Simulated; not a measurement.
Single-point calculation, with input and output: C2H8N2OW

C2H8N2OW, computed with RKS wB97X/def2-mTZVP.

Some settings of this run were made unusual or wrong on purpose. The geometry was changed on purpose from one at this level: PBE0-D4/def2-TZVP. Figures and captions count atoms from 1; the log counts them from 0 in places.

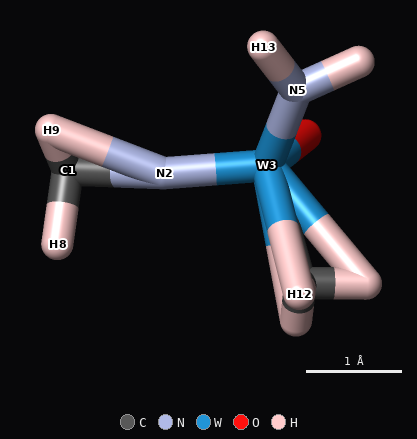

Fig. 1: The structure (stick view, seen at a tilt; atoms are numbered from 1 in the order of the input). Sticks mark near contacts. Bond lengths as drawn: C–H 0.57 to 0.83 Å, C–N 1.09 Å, C–W 1.33 Å, H–N 0.72 to 1.27 Å, H–W 1.64 to 1.70 Å, N–W 1.09 to 1.16 Å and O–W 1.12 Å.

### Input
```yaml
crystal:
  periodic: [false, false, false]
  atoms:
    - {symbol: C, position_ang: [-1.714986, -0.304039, -0.023083]}
    - {symbol: N, position_ang: [-0.650124, -0.108764, 0.099788]}
    - {symbol: W, position_ang: [0.310304, 0.349987, -0.138633]}
    - {symbol: C, position_ang: [1.048254, -0.734254, -0.380704]}
    - {symbol: N, position_ang: [0.657691, 0.937313, 0.794486]}
    - {symbol: O, position_ang: [0.268427, 1.061967, -1.000089]}
    - {symbol: H, position_ang: [-1.997956, -0.027032, -0.662312]}
    - {symbol: H, position_ang: [-1.541508, -1.114579, -0.073993]}
    - {symbol: H, position_ang: [-1.831880, -0.123859, 0.570050]}
    - {symbol: H, position_ang: [1.647854, -0.474759, -0.618007]}
    - {symbol: H, position_ang: [0.965323, -0.981047, -0.888087]}
    - {symbol: H, position_ang: [1.271933, -1.024483, 0.140899]}
    - {symbol: H, position_ang: [0.423779, 1.047536, 1.576385]}
    - {symbol: H, position_ang: [1.174780, 1.430215, 0.744372]}
basis:
  gaussian: {orbitals: def2-mTZVP}
hamiltonian: {xc: {name: wB97X}}
output: {forces: true}
```

Launch command:
```bash
dft run in.yaml --threads 4 --pin off --events-out ev --progress --plain --max-ram 11315MiB
```

### The program's output
```
Functional definition: wB97X
  name "wB97X"
  cite "Chai & Head-Gordon, J. Chem. Phys. 128, 084106 (2008) doi:10.1063/1.2834918"
  cite "Becke, J. Chem. Phys. 107, 8554 (1997) doi:10.1063/1.475007"
  parameter omega = 0.3/bohr
  parameter cx = 0.157706
  parameter cx1 = 0.726479
  parameter cx2 = 1.04760
  parameter cx3 = -5.70635
  parameter cx4 = 13.2794
  parameter css1 = -4.33879
  parameter css2 = 18.2308
  parameter css3 = -31.7430
  parameter css4 = 17.2901
  parameter cos1 = 2.37031
  parameter cos2 = -11.3995
  parameter cos3 = 6.58405
  parameter cos4 = -3.78132
  # The coefficients of nought are those of the uniform gas.
  exchange = spin_sum(e_x_unif_sr(omega)*poly(b97_u_x, 1 - cx, cx1, cx2, cx3, cx4)) + cx*exact_x_sr(omega)
      + exact_x_lr(omega)
  correlation = spin_sum(e_c_pw_same_spin*poly(b97_u_same, 1, css1, css2, css3, css4))
      + integral(e_c_pw_opposite_spin*poly(b97_u_opposite, 1, cos1, cos2, cos3, cos4))
1568 factors; integrals over basis functions are off by at most 6.9e-4 eV
421 factors; integrals over basis functions are off by at most 4.7e-6 eV
mean field evaluation 1: about -8830.1985 eV, gradient 1.5e2 eV
mean field evaluation 2: about -8777.5217 eV, gradient 2.1e2 eV
mean field evaluation 4: about -8867.8414 eV, gradient 1.2e1 eV
mean field evaluation 8: about -8868.2245 eV, gradient 9.4e-1 eV
mean field evaluation 16: about -8868.6332 eV, gradient 1.8e-2 eV
mean field -8868.63319860 eV, -325.9162586730 hartree, gradient 2.7e-5 eV, S^2 0.000000; 0 other end points of the search recorded, 0 dependent functions left out
the calculation of the forces begins
reference -8868.63315534 eV, -325.9162570831 hartree; 28, 28 occupied and 132, 132 virtual orbitals, 1568 factors
Total energy: -8868.63315534 eV, -325.9162570831 hartree
Atom 0 at    -1.714986    -0.304039    -0.023083 Å, force    -6.889778   -23.770271   -38.831425 eV/Å
Atom 1 at    -0.650124    -0.108764     0.099788 Å, force  -129.932271   -64.630687    41.608405 eV/Å
Atom 2 at     0.310304     0.349987    -0.138633 Å, force    88.338542   -56.448613   -14.113771 eV/Å
Atom 3 at     1.048254    -0.734254    -0.380704 Å, force    -1.820871     2.209743    37.113032 eV/Å
Atom 4 at     0.657691     0.937313     0.794486 Å, force    25.700934    51.389453   115.842078 eV/Å
Atom 5 at     0.268427     1.061967    -1.000089 Å, force   -10.800156   117.740124  -142.952854 eV/Å
Atom 6 at    -1.997956    -0.027032    -0.662312 Å, force   -14.256788    12.338119   -27.101263 eV/Å
Atom 7 at    -1.541508    -1.114579    -0.073993 Å, force    -1.607179   -20.451795    -1.542902 eV/Å
Atom 8 at    -1.831880    -0.123859     0.570050 Å, force   -20.383692    19.653338    65.730671 eV/Å
Atom 9 at     1.647854    -0.474759    -0.618007 Å, force    41.367368    16.780467   -15.154834 eV/Å
Atom 10 at     0.965323    -0.981047    -0.888087 Å, force   -16.025091   -49.675309   -89.146482 eV/Å
Atom 11 at     1.271933    -1.024483     0.140899 Å, force    23.486301   -34.674930    53.235316 eV/Å
Atom 12 at     0.423779     1.047536     1.576385 Å, force    -4.482008     2.634079    16.827260 eV/Å
Atom 13 at     1.174780     1.430215     0.744372 Å, force    27.304687    26.906281    -1.513232 eV/Å
Dipole moment:     0.148524    -0.079326     0.112921 e Å
```

### Outcome

```json
{"quantity": "outcome", "value": "converged"}
{"quantity": "total energy", "value": "−8868.6332 eV"}
{"quantity": "SCF solution under orbital rotations", "value": "stable"}
{"quantity": "largest force (length of the vector)", "value": "185.513 eV/Å"}
{"quantity": "dipole moment", "value": "0.97 D"}
{"quantity": "hardware", "value": "4 threads of Arm Neoverse V2, 23 GiB of memory available, shared host"}
{"quantity": "wall time", "value": "10 s (CPU time 37 s)"}
{"quantity": "peak memory", "value": "0.64 GiB"}
```

This input holds a deliberate fault: squeeze. The run converged all the same; its numbers are those of the faulty input and shouldn't be used.
